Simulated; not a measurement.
# Phonon dispersion of Sr

Sr in the hexagonal space group P6₃/mmc; a = 4.187 Å and c = 6.901 Å. Frequencies computed with PBEsol by density-functional perturbation theory on 3 × 3 × 2 wavevectors, at the computed lattice constants.

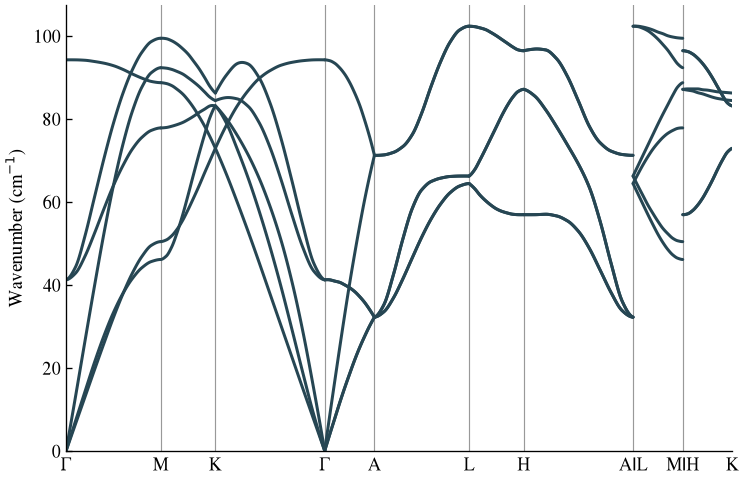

The primitive cell holds two atoms, which makes six branches: three acoustic ones and three optical ones. On the lines shown the spectrum ends at 102 cm⁻¹, at L. Along Γ–A, for example, the two lowest branches coincide: they are the transverse acoustic pair, which reaches 32.2 cm⁻¹ at A. Next to Γ, towards M, the slopes of the three acoustic branches are 1.4, 1.6 and 2.8 km/s; these are the speeds of sound in that direction.

Sr normally takes another structure (Fm3̄m).

The underlying crystal structure is not the ambient form of Sr, or its cell was measured under non-ambient conditions.

Cost of the run (DFPT phonons and electron-phonon coupling, PBEsol, Sr, 2 atoms, k-mesh 9×9×4, cutoff 420 eV, q-mesh 3×3×2, dense mesh 12×12×8): 3.3 min of wall time on 4 threads of Arm Neoverse V2, shared host.
